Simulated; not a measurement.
## Angle-resolved view of the (100) face of fcc Pt (6-atom slab)

Aim: the bands that angle-resolved photoemission would see on the (100) face of fcc Pt (6-atom slab), and the vacuum level. Spin–orbit coupling is left out of the bands unless a step names it.

Program: an electronic-structure code. Level of theory: DFT, PBEsol, plane-wave PAW, scalar-relativistic; PAW set soft_1. Results are calculated unless marked as measured.

**1. Starting point**

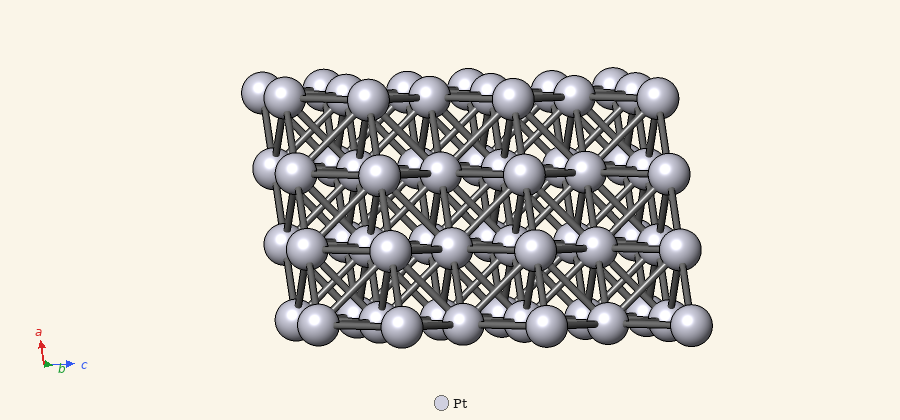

Start, viewed from the side, with the c axis across the page; platinum light grey. 3×2×1 cells are drawn. Some periodic images of atoms are drawn too.

The cell holds 6 atoms: 6 Pt. Cell: a = 2.773 Å, b = 3.922 Å, c = 25.805 Å, α = 90.0°, β = 90.0°, γ = 135.0°. It derives from Pt. How the cell was made: stoichiometric; both faces alike. Regions: L1, 1 atom (1 Pt); L2, 1 atom (1 Pt); L3, 1 atom (1 Pt); mid, 1 atom (1 Pt); rest, 2 atoms (2 Pt). Vacuum lies along c.

**2. Relaxation**

The cut or typed positions aren't at rest, and spectra shift with geometry, so the relaxation comes first. 2 atoms are held to stand for the bulk.

The input, input.yaml:

```yaml
crystal:
  lattice:
    - [2.7731313745, 0.0, 0.0]
    - [-2.7731313745, 2.7731313745, 0.0]
    - [0.0, 0.0, 25.8045]
  atoms:
    - { symbol: Pt, position: [1.0, 1.0, 0.689976554] }
    - { symbol: Pt, position: [1.0, 0.5, 0.613985933] }
    - { symbol: Pt, position: [1.0, 1.0, 0.537995311] }
    - { symbol: Pt, position: [1.0, 0.5, 0.462004689] }
    - { symbol: Pt, position: [1.0, 1.0, 0.386014067] }
    - { symbol: Pt, position: [1.0, 0.5, 0.310023446] }
kpoints:
  mp_grid: { grid: [16, 16, 1] }
scf:
  occupations: { method: fermi_dirac, width: 0.05 }
  n_extra_bands: 8
hamiltonian:
  xc: pbesol
  pseudopotentials: { kind: paw, paw: { folder: soft_1 }, xc_functional: pbe }
output:
  forces: true
  write_potential: true
  volumetric_format: []
relax:
  f_tol: 0.03
  max_steps: 45
  constraints: [{ sites: [2, 3] }]
```

On the command line:

```console
> dft run input.yaml --threads 8 --pin off --max-ram 22528MiB --backend cpu --events-out ev --progress --plain --runs-dir out
```

Numbers of over 12 decimals in the logs are rounded to 6 here.

The program printed:

```text
scf.n_extra_bands = 8 over 54 filled bands (N_el = 108.0): the run solves 62 bands
Engine: dft, x86_64-unknown-linux-gnu
Pseudopotentials: kind: paw
Pseudopotential: Pt, paw, valence charge 18, recommended cutoff 420 eV (normal), soft_1/Pt.paw
Functional definition: PBEsol
  exchange = pbesol_x
  correlation = pbesol_c
Crystal: 6 atoms, lattice volume = 198.443 Å³
Basis set: ecut = 420 eV, 3955 PW (Γ), exchange–correlation on 40×54×360 points (8 copies of the dense FFT grid, shifted against one another)
Bands: 62, of which v1, the nominal top of the filled ones, is band 54 counted from 1 (53 counted from 0)
Symmetry: 16 space group operations
Space group: P4/nmm (ITA 129), of the structure as read, at distance tolerance 5.8e-5 Å
k-points: 45 of 256
Non-local potential: Pt, projectors of the file, l = 0: 3, l = 1: 2, l = 2: 2, l = 3: 1
PAW form: soft (Blöchl's): semilocal exchange-correlation on the pseudo side does not see the compensation charge
PAW frozen core: Pt, regenerated for the run's functional, and the local potential with it (the file was generated under x = pbe(κ = 0.804, μ = 0.219515), c = pbe(β = 0.066725))
PAW one-centre angular grid: Pt, 590 points (default); XC on 64 Gauss nodes
Initial density: superposition of atomic densities (neutral atoms: chi_scale 0, normalization atom)
Initial wavefunctions: pseudopotential atomic-orbital guess
Functional: x = pbesol(κ = 0.804, μ = 0.123457), c = pbesol(β = 0.046)
SCF iter   1: F=—  HF=-74312.739077 eV  |F-HF|=—  |Δ(HF+E_count)|=         —  Δρ=6.66e-2  dr2=1.65e1  ethr=3.10e-3  ⟨swp⟩=8.2  Hψ=11243  notcnv=0  defer=4
preconditioner: auto → LDOS  [metal: Δε(μ)=0.006 eV  Ē_g=6.260 eV  σ=0.050 eV  W_gap=0.03  n_scr=48 (ndim 8)  ℏωp=20.4 eV  f_vac=0.495  D(μ)=10.65/eV (n_scr^D=92)  β→1.0]
SCF iter   2: F=—  HF=-74312.212320 eV  |F-HF|=—  |Δ(HF+E_count)|=   5.27e-1  Δρ=5.48e-2  dr2=7.29e0  ethr=3.10e-3  ⟨swp⟩=3.0  Hψ=7476  notcnv=0  defer=44
SCF iter   3: F=—  HF=-74310.250308 eV  |F-HF|=—  |Δ(HF+E_count)|=    1.96e0  Δρ=1.22e-2  dr2=1.03e0  ethr=3.10e-3  ⟨swp⟩=2.4  Hψ=5657  notcnv=0  defer=58
SCF iter   4: F=—  HF=-74310.166435 eV  |F-HF|=—  |Δ(HF+E_count)|=   8.39e-2  Δρ=3.30e-3  dr2=1.46e-1  ethr=9.54e-4  ⟨swp⟩=2.1  Hψ=4502  notcnv=0  defer=57
SCF iter   5: F=—  HF=-74310.153994 eV  |F-HF|=—  |Δ(HF+E_count)|=   1.24e-2  Δρ=1.62e-3  dr2=8.68e-3  ethr=1.35e-4  ⟨swp⟩=2.1  Hψ=4308  notcnv=0  defer=57
SCF iter   6: F=—  HF=-74310.152870 eV  |F-HF|=—  |Δ(HF+E_count)|=   1.12e-3  Δρ=6.01e-4  dr2=2.11e-3  ethr=8.04e-6  ⟨swp⟩=2.0  Hψ=4150  notcnv=0  defer=57
SCF iter   7: F=—  HF=-74310.152776 eV  |F-HF|=—  |Δ(HF+E_count)|=   9.40e-5  Δρ=3.89e-4  dr2=9.67e-4  ethr=1.95e-6  ⟨swp⟩=1.5  Hψ=2870  notcnv=0  defer=57
SCF iter   8: F=—  HF=-74310.152762 eV  |F-HF|=—  |Δ(HF+E_count)|=   1.48e-5  Δρ=1.93e-4  dr2=1.12e-4  ethr=8.96e-7  ⟨swp⟩=2.1  Hψ=3916  notcnv=0  defer=57
SCF iter   9: F=—  HF=-74310.152741 eV  |F-HF|=—  |Δ(HF+E_count)|=   2.03e-5  Δρ=7.23e-5  dr2=2.37e-5  ethr=1.04e-7  ⟨swp⟩=2.3  Hψ=4024  notcnv=0  defer=57
SCF iter  10: F=-74310.152741 eV  HF=-74310.152741 eV  |F-HF|=7.98e-8  |Δ(HF+E_count)|=   6.19e-7  Δρ=1.48e-5  dr2=5.34e-7  ethr=2.08e-8  ⟨swp⟩=13.0  Hψ=26250  notcnv=0
SCF 1 converged in 10 iterations: F = -74310.152741 eV  dr2 = 5.34e-7
  Residual-converged pass: ⟨swp⟩=1.0  Hψ=2970  notcnv=0  max |occ|·‖R‖ = 7.0e-9 eV (tolerance 1.0e-8 eV)  dr2=5.34e-7  dr2_onsite=1.15e-8  max |Δocc| = 1.6e-10
  greatest PAW one-centre occupation: 1.000 electrons in one spin orbital (limit 2), on the Pt atom at site 3 (counted from 0), in its partial waves of l = 0
relax step   1: F+E_penalty+E_count = -74310.15274090 eV  Δ(F+E_penalty+E_count) = +0.000e0 eV  max|allowed force component| = 4.473e-1 eV/Å  Δτ_max = 0.0000 Å  (10 SCF iters, dr2 threshold 2.25e-5 eV, accepted)
Initial density: handed on by an earlier stage of this run
Initial wavefunctions: those handed on with the density
iter 1 solved again at ethr=1.39e-3 eV; its pass at ethr=3.10e-3 eV (dr2=1.50e0 eV) is discarded
SCF iter   1: F=—  HF=-74310.203233 eV  |F-HF|=—  |Δ(HF+E_count)|=         —  Δρ=1.41e-2  dr2=1.45e0  ethr=1.39e-3  ⟨swp⟩=1.3  Hψ=9992  notcnv=0  defer=33
preconditioner: auto → LDOS  [metal: Δε(μ)=0.022 eV  Ē_g=6.532 eV  σ=0.050 eV  W_gap=0.11  n_scr=48 (ndim 8)  ℏωp=20.4 eV  f_vac=0.506  D(μ)=10.34/eV (n_scr^D=92)  β→1.0]
SCF iter   2: F=—  HF=-74310.172592 eV  |F-HF|=—  |Δ(HF+E_count)|=   3.06e-2  Δρ=5.90e-3  dr2=4.15e-1  ethr=1.34e-3  ⟨swp⟩=2.1  Hψ=4201  notcnv=0  defer=33
SCF iter   3: F=—  HF=-74310.146158 eV  |F-HF|=—  |Δ(HF+E_count)|=   2.64e-2  Δρ=4.21e-3  dr2=7.14e-2  ethr=3.84e-4  ⟨swp⟩=2.9  Hψ=4541  notcnv=0  defer=51
SCF iter   4: F=—  HF=-74310.134424 eV  |F-HF|=—  |Δ(HF+E_count)|=   1.17e-2  Δρ=7.93e-4  dr2=3.85e-3  ethr=6.61e-5  ⟨swp⟩=2.5  Hψ=4526  notcnv=0  defer=51
SCF iter   5: F=—  HF=-74310.133787 eV  |F-HF|=—  |Δ(HF+E_count)|=   6.37e-4  Δρ=4.75e-4  dr2=7.40e-4  ethr=3.57e-6  ⟨swp⟩=2.4  Hψ=4287  notcnv=0  defer=52
SCF iter   6: F=—  HF=-74310.133769 eV  |F-HF|=—  |Δ(HF+E_count)|=   1.79e-5  Δρ=2.14e-4  dr2=2.61e-4  ethr=6.85e-7  ⟨swp⟩=1.7  Hψ=3289  notcnv=0  defer=52
SCF iter   7: F=—  HF=-74310.133759 eV  |F-HF|=—  |Δ(HF+E_count)|=   9.88e-6  Δρ=1.02e-4  dr2=7.38e-5  ethr=2.42e-7  ⟨swp⟩=1.3  Hψ=2776  notcnv=0  defer=52
SCF iter   8: F=-74310.133755 eV  HF=-74310.133756 eV  |F-HF|=1.17e-6  |Δ(HF+E_count)|=   2.67e-6  Δρ=2.16e-5  dr2=1.67e-6  ethr=1.16e-8  ⟨swp⟩=12.0  Hψ=26848  notcnv=0
SCF 2 converged in 8 iterations: F = -74310.133755 eV  dr2 = 1.67e-6
  greatest PAW one-centre occupation: 1.000 electrons in one spin orbital (limit 2), on the Pt atom at site 4 (counted from 0), in its partial waves of l = 0
relax step   2: F+E_penalty+E_count = -74310.13375512 eV  Δ(F+E_penalty+E_count) = +1.899e-2 eV  max|allowed force component| = 6.463e-1 eV/Å  Δτ_max = 0.1664 Å  (8 SCF iters, dr2 threshold 1.25e-5 eV, rejected (line search))
iter 1 solved again at ethr=2.12e-4 eV; its pass at ethr=3.10e-3 eV (dr2=2.29e-1 eV) is discarded
SCF iter   1: F=—  HF=-74310.195915 eV  |F-HF|=—  |Δ(HF+E_count)|=         —  Δρ=6.43e-3  dr2=2.51e-1  ethr=2.12e-4  ⟨swp⟩=2.0  Hψ=10195  notcnv=0  defer=52
preconditioner: auto → LDOS  [metal: Δε(μ)=0.003 eV  Ē_g=6.428 eV  σ=0.050 eV  W_gap=0.01  n_scr=48 (ndim 8)  ℏωp=20.4 eV  f_vac=0.500  D(μ)=11.82/eV (n_scr^D=122)  β→1.0]
SCF iter   2: F=—  HF=-74310.191922 eV  |F-HF|=—  |Δ(HF+E_count)|=   3.99e-3  Δρ=2.86e-3  dr2=9.02e-2  ethr=2.12e-4  ⟨swp⟩=2.4  Hψ=4230  notcnv=0  defer=52
SCF iter   3: F=—  HF=-74310.184607 eV  |F-HF|=—  |Δ(HF+E_count)|=   7.32e-3  Δρ=1.76e-3  dr2=1.69e-2  ethr=8.35e-5  ⟨swp⟩=2.1  Hψ=4216  notcnv=0  defer=52
SCF iter   4: F=—  HF=-74310.182659 eV  |F-HF|=—  |Δ(HF+E_count)|=   1.95e-3  Δρ=6.93e-4  dr2=2.00e-3  ethr=1.57e-5  ⟨swp⟩=2.1  Hψ=3911  notcnv=0  defer=52
SCF iter   5: F=—  HF=-74310.182438 eV  |F-HF|=—  |Δ(HF+E_count)|=   2.22e-4  Δρ=1.70e-4  dr2=1.98e-4  ethr=1.85e-6  ⟨swp⟩=2.2  Hψ=3993  notcnv=0  defer=52
SCF iter   6: F=—  HF=-74310.182421 eV  |F-HF|=—  |Δ(HF+E_count)|=   1.66e-5  Δρ=6.05e-5  dr2=1.69e-5  ethr=1.83e-7  ⟨swp⟩=2.0  Hψ=4087  notcnv=0  defer=52
SCF iter   7: F=—  HF=-74310.182181 eV  |F-HF|=—  |Δ(HF+E_count)|=   2.40e-4  Δρ=3.29e-5  dr2=6.95e-6  ethr=1.57e-8  ⟨swp⟩=1.9  Hψ=3453  notcnv=0  defer=52
SCF iter   8: F=—  HF=-74310.182181 eV  |F-HF|=—  |Δ(HF+E_count)|=   3.82e-8  Δρ=1.53e-5  dr2=9.95e-7  ethr=6.44e-9  ⟨swp⟩=1.7  Hψ=3375  notcnv=0  defer=52
SCF iter   9: F=-74310.182180 eV  HF=-74310.182181 eV  |F-HF|=6.11e-8  |Δ(HF+E_count)|=   3.49e-8  Δρ=3.99e-6  dr2=8.61e-8  ethr=9.26e-11  ⟨swp⟩=9.7  Hψ=23368  notcnv=0
SCF 3 converged in 9 iterations: F = -74310.182180 eV  dr2 = 8.61e-8
relax step   3: F+E_penalty+E_count = -74310.18218047 eV  Δ(F+E_penalty+E_count) = -2.944e-2 eV  max|allowed force component| = 6.592e-2 eV/Å  Δτ_max = 0.0812 Å  (9 SCF iters, accepted)
SCF iter   1: F=—  HF=-74310.183076 eV  |F-HF|=—  |Δ(HF+E_count)|=         —  Δρ=6.41e-4  dr2=4.42e-3  ethr=1.31e-5  ⟨swp⟩=2.2  Hψ=5175  notcnv=0  defer=52
preconditioner: auto → LDOS  [metal: Δε(μ)=0.009 eV  Ē_g=6.423 eV  σ=0.050 eV  W_gap=0.04  n_scr=48 (ndim 8)  ℏωp=20.4 eV  f_vac=0.499  D(μ)=11.72/eV (n_scr^D=122)  β→1.0]
SCF iter   2: F=—  HF=-74310.182996 eV  |F-HF|=—  |Δ(HF+E_count)|=   8.06e-5  Δρ=2.33e-4  dr2=7.05e-4  ethr=4.09e-6  ⟨swp⟩=1.7  Hψ=3339  notcnv=0  defer=52
SCF iter   3: F=—  HF=-74310.182954 eV  |F-HF|=—  |Δ(HF+E_count)|=   4.21e-5  Δρ=1.72e-4  dr2=1.75e-4  ethr=6.53e-7  ⟨swp⟩=2.4  Hψ=4217  notcnv=0  defer=52
SCF iter   4: F=—  HF=-74310.182919 eV  |F-HF|=—  |Δ(HF+E_count)|=   3.42e-5  Δρ=3.57e-5  dr2=5.07e-6  ethr=1.62e-7  ⟨swp⟩=2.1  Hψ=3996  notcnv=0  defer=52
SCF iter   5: F=—  HF=-74310.182680 eV  |F-HF|=—  |Δ(HF+E_count)|=   2.39e-4  Δρ=1.56e-5  dr2=8.24e-7  ethr=4.70e-9  ⟨swp⟩=2.2  Hψ=4172  notcnv=0  defer=52
SCF iter   6: F=—  HF=-74310.182680 eV  |F-HF|=—  |Δ(HF+E_count)|=   2.59e-7  Δρ=6.01e-6  dr2=1.82e-7  ethr=7.63e-10  ⟨swp⟩=1.9  Hψ=3540  notcnv=0  defer=52
SCF iter   7: F=-74310.182680 eV  HF=-74310.182680 eV  |F-HF|=5.75e-8  |Δ(HF+E_count)|=   2.28e-8  Δρ=3.55e-6  dr2=8.26e-8  ethr=9.26e-11  ⟨swp⟩=10.4  Hψ=20505  notcnv=0
SCF 4 converged in 7 iterations: F = -74310.182680 eV  dr2 = 8.26e-8
relax step   4: F+E_penalty+E_count = -74310.18268003 eV  Δ(F+E_penalty+E_count) = -4.996e-4 eV  max|allowed force component| = 5.609e-3 eV/Å  Δτ_max = 0.0064 Å  (7 SCF iters, accepted)
NSCF: frozen V_eff on 45 k-points
the band table was solved once a step of the walk had ended and its energy, with any forces and stress, was formed, with the checks that follow a solve (13540 applications of the Hamiltonian). They found nothing against the state; the energy, forces and stress were not computed again (output.eigenvalues in the input reference)
WARN: The output density's exchange-correlation potential varies sharply where the density is thin. Do not read a vacuum level from v_tot or v_xc, or from such a field of the output density. On a cell that repeats whose density bears no net charge and no dipole along the vacuum's axis use v_es (v_loc + v_h of the components); under efield.dipole_correction with no amplitude use v_es + v_field, which holds any externa [...]
SCF converged after 7 iterations
Free energy (F): -74310.182680 eV
Harris-Foulkes:  -74310.182680 eV  (|F-HF|=5.75e-8)
Internal energy: -74310.087207 eV  (E = F + TS)
E sigma→0 (E₀):  -74310.134943 eV
Entropy (-TS):   -0.095473 eV (-15.912 meV/atom)
Fermi energy:    7.404654 eV
--- Per-component energies (eV) ---
  E_band       = -2477.008728
  E_kinetic    = 3578.684998
  E_local      = -189181.331767  (includes V_loc(G=0)·N_el)
  E_nonlocal   = 1243.688146
  E_hartree    = 92711.924296
  E_xc         = -1383.065936
  E_vxc        = -1621.319174  (∫ρ·V_xc dr)
  E_paw        = -56075.502615  (= ΣΔE_a)
  E_vpaw       = -1920.622130  (= ΣTr[D̂ρ^β])
  E_aug_tail   = 0.006804  (compensation charges beyond the density's cutoff)
  E_ewald      = 74793.786681
  E_core_change = 1.722187  (= ΣΔE_core)
  E_smearing   = -0.095473  (= −TS)
  E_closure    = -0.000000  (closes the sum)
  Σ components = -74310.182680   (vs F -74310.182680, Δ=0.00e0)
--- Forces (eV/Å), atoms counted from 1 ---
  atom   1  Pt    -0.00000000    -0.00000000    -0.00029025
  atom   2  Pt    -0.00000000     0.00000000     0.00560943
  atom   3  Pt    -0.00000000    -0.00000000    -0.05078537
  atom   4  Pt    -0.00000000    -0.00000000     0.05078537
  atom   5  Pt    -0.00000000     0.00000000    -0.00560943
  atom   6  Pt    -0.00000000    -0.00000000     0.00029025
  max |Σ_I F_I| component: 4.28e-18 eV/Å
--- Band table (eV; the first three rows and the last of 45) ---
  k-point 0: bands = [... 50 lower, 6.3128, 6.5305, 7.0074, 7.2321, 7.2321, 7.4648, 7.5347, 7.7775, ... 4 higher]
  k-point 1: bands = [... 50 lower, 6.6778, 6.7807, 6.7886, 6.9059, 7.3744, 7.3790, 7.4790, 7.4858, ... 4 higher]
  k-point 2: bands = [... 50 lower, 6.4593, 6.5117, 6.6349, 6.7546, 7.2381, 7.2764, 7.5895, 7.7880, ... 4 higher]
  k-point 44: bands = [... 50 lower, 7.8664, 7.8664, 8.4275, 8.4275, 10.0844, 10.0844, 12.0718, 12.0718, ... 4 higher]
--- Relaxed structure (4 steps of the walk, 3 accepted, 0 SCFs on fresh bases) ---
  F+E_penalty+E_count = -74310.18268003 eV   max|allowed force component| = 5.609e-3 eV/Å
  atoms:
    - { symbol: Pt, position: [1.0, 1.0, 0.687077] }
    - { symbol: Pt, position: [1.0, 0.5, 0.613453] }
    - { symbol: Pt, position: [1.0, 1.0, 0.537995311] }
    - { symbol: Pt, position: [1.0, 0.5, 0.462005] }
    - { symbol: Pt, position: [1.0, 1.0, 0.386547] }
    - { symbol: Pt, position: [1.0, 0.5, 0.312923] }
```

Elapsed: 9.5 s, on 8 threads of AMD EPYC 9R14 (Zen 4), shared host; peak memory 1.1 GiB.

Step by step:

| step | energy less that of the first step (eV) | largest force component (eV/Å) |
| --- | --- | --- |
| 1 | 0.0000 | 0.4473 |
| 2 | 0.0190 | 0.6463 |
| 3 | -0.0294 | 0.0659 |
| 4 | -0.0299 | 0.0056 |

Relaxation step 2 was tried and not accepted.

Forces are held to the 16 operations that the run works with; a distortion that breaks them can't arise in this run.

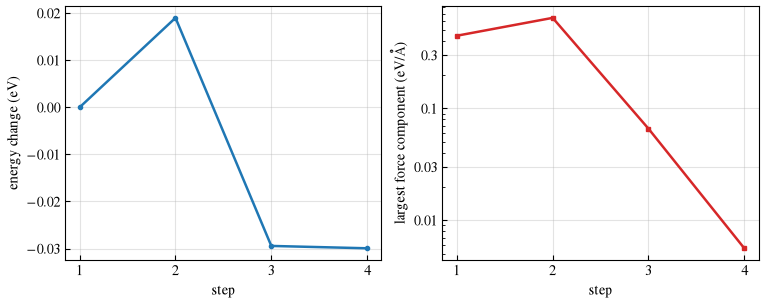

Energy and largest force along the relaxation.

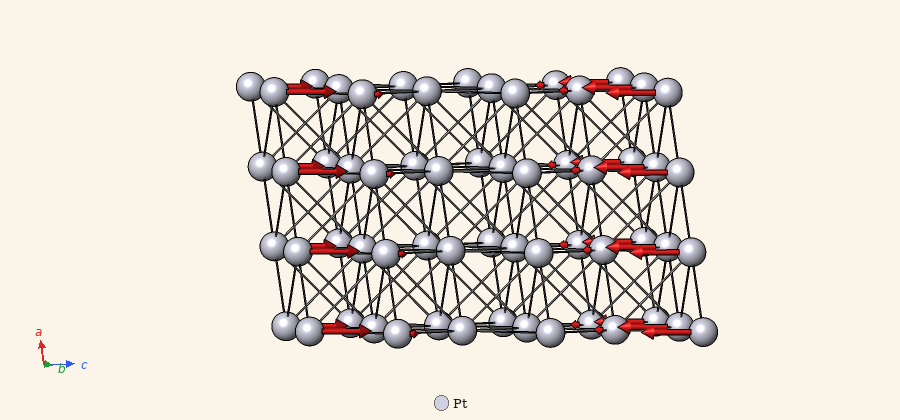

Displacements in the relaxation, exaggerated; the longest in the cell stands for 0.07 Å. 3×2×1 cells are drawn. Some periodic images of atoms are drawn too.

The atoms that moved most (Å):

| atom | dx | dy | dz | length |
| --- | --- | --- | --- | --- |
| Pt6 | 0.000 | 0.000 | 0.075 | 0.075 |
| Pt1 | 0.000 | 0.000 | -0.075 | 0.075 |
| Pt5 | 0.000 | 0.000 | 0.014 | 0.014 |
| Pt2 | 0.000 | 0.000 | -0.014 | 0.014 |

The relaxed structure:

```cif
data_structure
_symmetry_space_group_name_H-M 'P 1'
_symmetry_Int_Tables_number 1
_cell_length_a 2.7731
_cell_length_b 3.9218
_cell_length_c 25.8045
_cell_angle_alpha 90.000
_cell_angle_beta 90.000
_cell_angle_gamma 135.000
_cell_volume 198.44
loop_
_atom_site_label
_atom_site_type_symbol
_atom_site_fract_x
_atom_site_fract_y
_atom_site_fract_z
_atom_site_occupancy
Pt1 Pt 0.00000 0.00000 0.68708 1
Pt2 Pt 0.00000 0.50000 0.61345 1
Pt3 Pt 0.00000 0.00000 0.53800 1
Pt4 Pt 0.00000 0.50000 0.46200 1
Pt5 Pt 0.00000 0.00000 0.38655 1
Pt6 Pt 0.00000 0.50000 0.31292 1
```

This step gave:

```
free energy               : -74310.1827 eV
energy at zero smearing   : -74310.1349 eV
smearing term TS          : 0.09547 eV
Fermi energy              : 7.405 eV
symmetry operations       : 16
work function, upper face : 5.798 eV
work function, lower face : 5.798 eV
```

The relaxation ends 5.0 meV an atom lower, with a largest force component of 0.0056 eV/Å on the free atoms.

(Part 1 of 3 ends here.)

[Logs are printed without paths, hosts, clocks, repeated set-up lines and the standing remarks that a program may print on its own settings, such as how far it seeks lower states.]

[Hosts, paths, dates, database ids (printed as entryN), source tags and the programs' standing remarks are cut or masked in the printed files.]

[Maps of the electrostatic potential energy from the program leave out the sawtooth potential of an applied field or a dipole correction, so their vacuum need not be flat; work functions include it.]
